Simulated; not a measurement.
# Atomic motion in the optical modes of SrGaSnH

SrGaSnH (space group P3m1, No. 156). Drawn are three of the zone-centre modes. The arrows give direction and relative size of each atom's displacement. Modes computed with LDA by linear response, at the computed lattice constants.

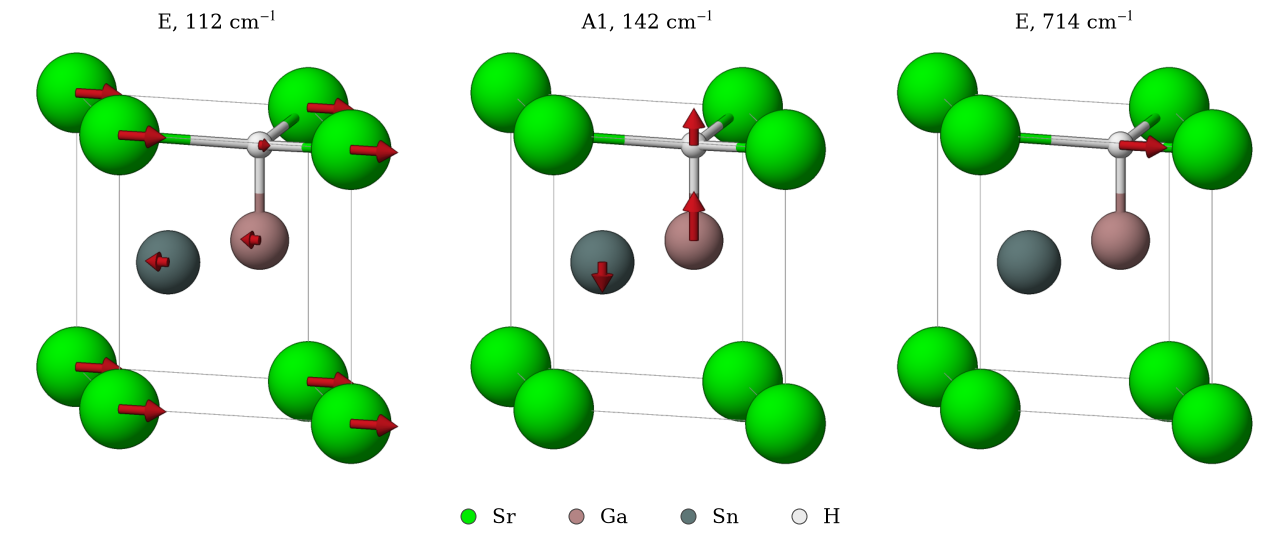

- The E mode at 112 cm⁻¹ is twofold, so the motion can also point elsewhere; in it Sr has 68 % of the kinetic energy.
- The A1 mode at 142 cm⁻¹: Ga has 60 % of the kinetic energy.
- The E mode at 714 cm⁻¹ is twofold, so the motion can also point elsewhere; in it the Sr atom, the Ga atom and the Sn atom stay at rest and the H atom moves.

Cost of the run (DFPT phonons, LDA, SrGaSnH, 4 atoms, k-mesh 9×9×8, cutoff 420 eV): 88 s of wall time on 4 threads of Arm Neoverse V2, shared host.
